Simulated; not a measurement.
# MoS₂: ε₂ with and without spin–orbit coupling

MoS₂ (space group P6₃/mmc, No. 194), with a = 3.169 Å and c = 12.324 Å. Both runs use PBE on 9 × 9 × 2 k-points, from independent transitions between the bands; one adds spin–orbit coupling. The plot shows ε₂ for a field along the optic axis.

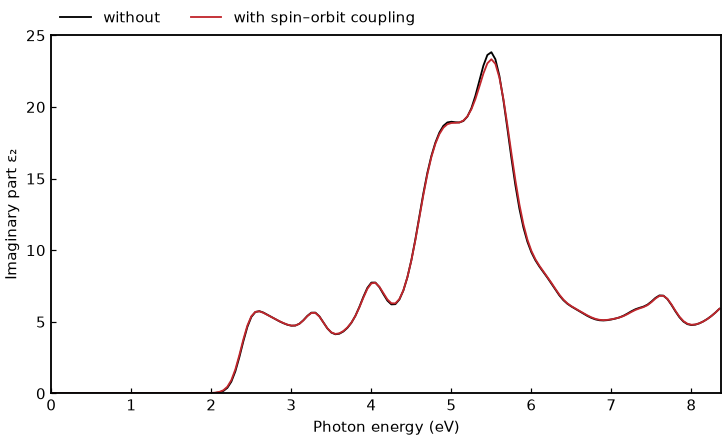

```
                     run  smallest vertical gap (eV)  ε∞, field along the optic axis  one peak of ε₂ (eV)
                 without                        1.65                            9.92                  5.5
with spin–orbit coupling                        1.62                            9.93                  5.5
```

The coupling changes the smallest vertical gap by −0.03 eV. In the range drawn the two curves lie at most 2 % of the tallest peak apart. Small bumps can be left over from the k-mesh. Local fields are left out. The smallest gap of all, 0.98 eV on the mesh, is indirect; the weak absorption that sets in there needs phonons and is missing here. PBE as a rule gives too small a gap.

Unless a measurement is named, the values are calculated.

Wall times of the underlying runs (SCF and optical response, MoS2, 6 atoms, k-mesh 8×8×2, cutoff 420 eV, dense mesh 9×9×2), all on 4 threads of Arm Neoverse V2, shared host:

| level | wall time |
| --- | --- |
| PBE | 55 s |
| PBE, spin-orbit | 14 min |
